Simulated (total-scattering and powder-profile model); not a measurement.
# Al₂Au: how vibrations blur the distances

Al₂Au in the cubic space group Fm3̄m, with a = 6.000 Å. G(r) was computed for X-rays from the same positions with three strengths of thermal motion, and cut at Q = 20 Å⁻¹.

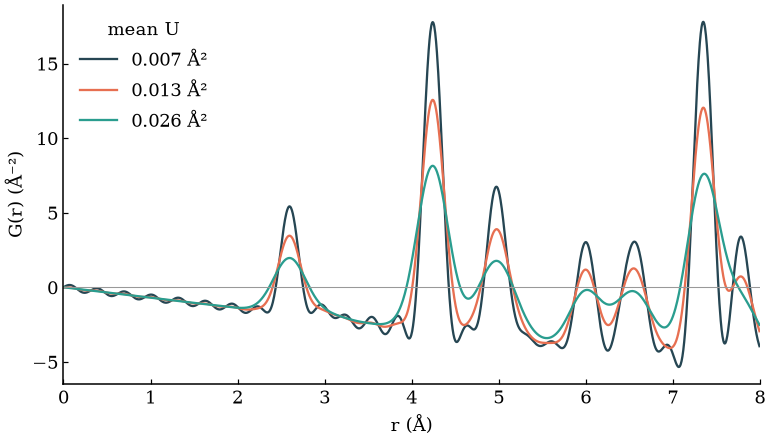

The highest peak shown, at 7.35 Å, sinks from 17.8 to 7.6 Å⁻² as the mean square displacement of the atoms (along one direction) goes from 0.007 to 0.026 Å². A pair's distance spreads by the displacements of both atoms, so its peak has the variance Uᵢ + Uⱼ; the number of pairs, and with it the area, stays. The model lets near neighbours move partly together, which keeps the first peaks sharper than the far ones.
